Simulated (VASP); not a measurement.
# BaTiO₃ seen along its three axes

BaTiO₃, trigonal, space group R3m (No. 160), a = 5.696 Å and c = 7.003 Å. The picture shows the structure after relaxing cell and atoms with rev-vdW-DF2 in VASP.

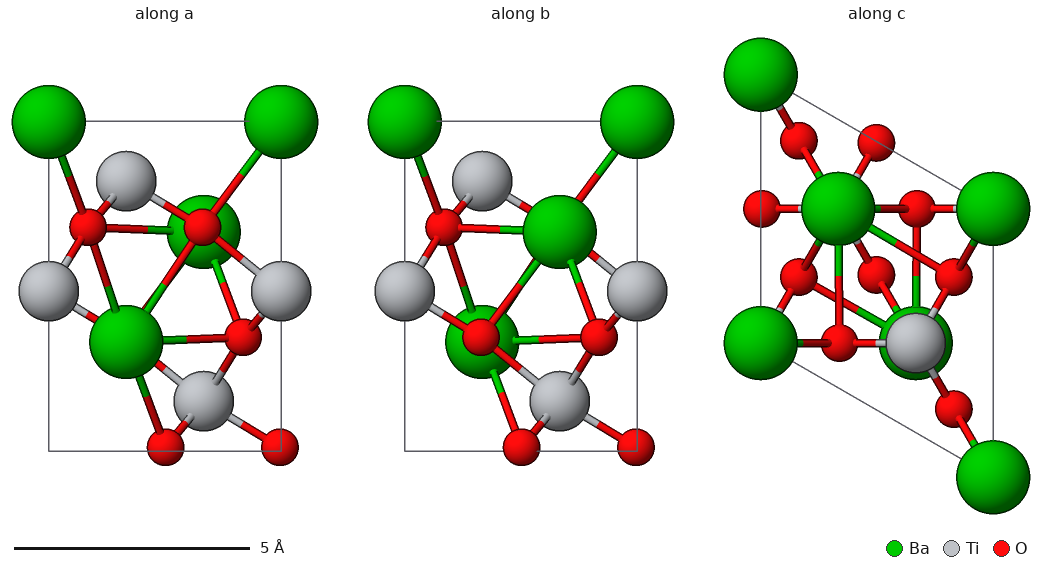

Down c the outline of the cell is a rhombus with angles of 60° and 120°, 5.70 Å on a side. The other two views show the cell's height c = 7.00 Å.

Atoms that lie behind one another merge in such a view: the 21 balls drawn show at 14 places down a, 14 places down b and 15 places down c.

The run (VASP, cell relaxation, rev-vdW-DF2, BaTiO3, 5 atoms, k-mesh 6×6×6, cutoff 520 eV) took 3.5 min on 4 MPI ranks of Intel Xeon Platinum 8488C (Sapphire Rapids), shared host.
